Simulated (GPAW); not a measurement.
# X-ray absorption near the Sc K edge of Sc₂C with and without a core hole

Sc₂C (space group P3̄m1, No. 164), a = 3.333 Å and c = 5.650 Å. The nearest neighbours of the Sc atom in question are three C at 2.28 Å. The Sc K edge was computed with LDA in GPAW, from dipole transitions into the empty bands. The lines are broadened by a Gaussian of 0.9 eV full width that widens to 3.5 eV at 25 eV.

Both curves are for the same site and scaled to the same mean over the first 20 eV, so a change of the whole doesn't show. Each counts energy from its own Fermi level.

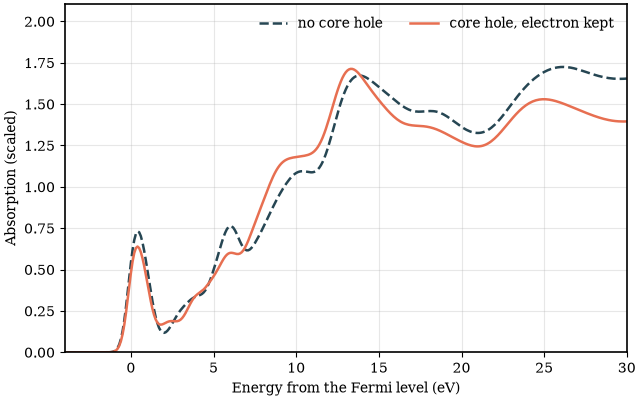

Point by point the curves differ by up to 15 % of the greatest height. In a metal the hole can pull levels below the Fermi level, where they fill and no longer absorb. A strong maximum moves from 13.8 to 13.3 eV. Quadrupole transitions into the 3d states, which add to the pre-edge, are left out. With holes 5.7 Å apart the shape may not be converged with the size of the cell. Whether Sc₂C takes this structure at room conditions isn't tested here.

Wall times of the underlying runs (GPAW, LDA, Sc2C, cutoff 430 eV), all on 2 MPI ranks of Arm Neoverse V2, shared host:

| run | atoms | k-mesh | spectrum's k-mesh | empty bands | core hole | wall time |
| --- | --- | --- | --- | --- | --- | --- |
| SCF | 3 | 9×9×5 | – | – | – | 37 s |
| core-level spectrum | 3 | 12×12×6 | 9×9×5 | 46 | – | 4.2 min |
| core-level spectrum | 9 | 5×5×5 | 5×5×5 | 130 | XCH | 11 min |
